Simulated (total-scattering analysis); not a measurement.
# Glassy 67SiO₂–21K₂O–12TiO₂ (mol %): structure factor

The sample is glassy 67SiO₂–21K₂O–12TiO₂ (mol %) at 300 K, 600 atoms in a periodic box. The method: classical molecular dynamics, Morse and Coulomb pair potential with partial charges (Pedone, Malavasi, Menziani, Cormack and Segre, J. Phys. Chem. B 110, 11780 (2006)). The density is 2.47 g/cm³. All curves are averages over 8.0 ps. How it was made: 600 atoms placed at random at 2.41 g/cm³, melted at 4000 K for 8 ps, cooled at 200 K/ps. So fast a quench leaves no time for crystals.

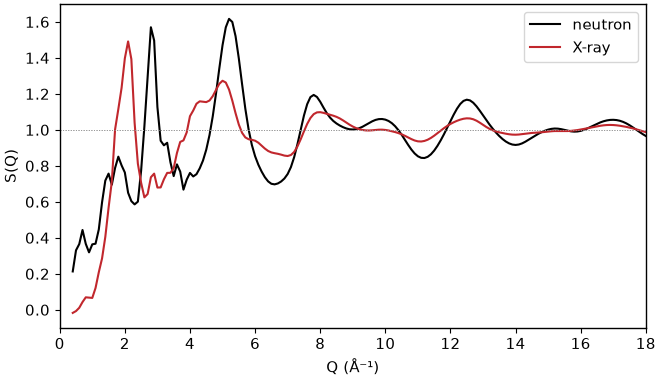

The X-ray curve is highest at Q = 2.11 Å⁻¹ (S ≈ 1.5), the neutron curve at 5.22 Å⁻¹ (S ≈ 1.6). The two differ because they weigh the pairs of atoms differently: Ti–O counts for 6 % with X-rays (at Q = 0, by the numbers of electrons) and −4 % with neutrons, O–O for 17 % and 53 %. A peak at 2.11 Å⁻¹, the first clear one of the X-ray curve, means a repeat length of 2π/2.11 = 2.98 Å.

Values given without a source come from calculations.

The run (LAMMPS, dynamics of 20869 steps in all, K42Ti12Si67O179, 600 atoms) took 47 s on 1 thread of AMD EPYC 9R45 (Zen 5), shared host.
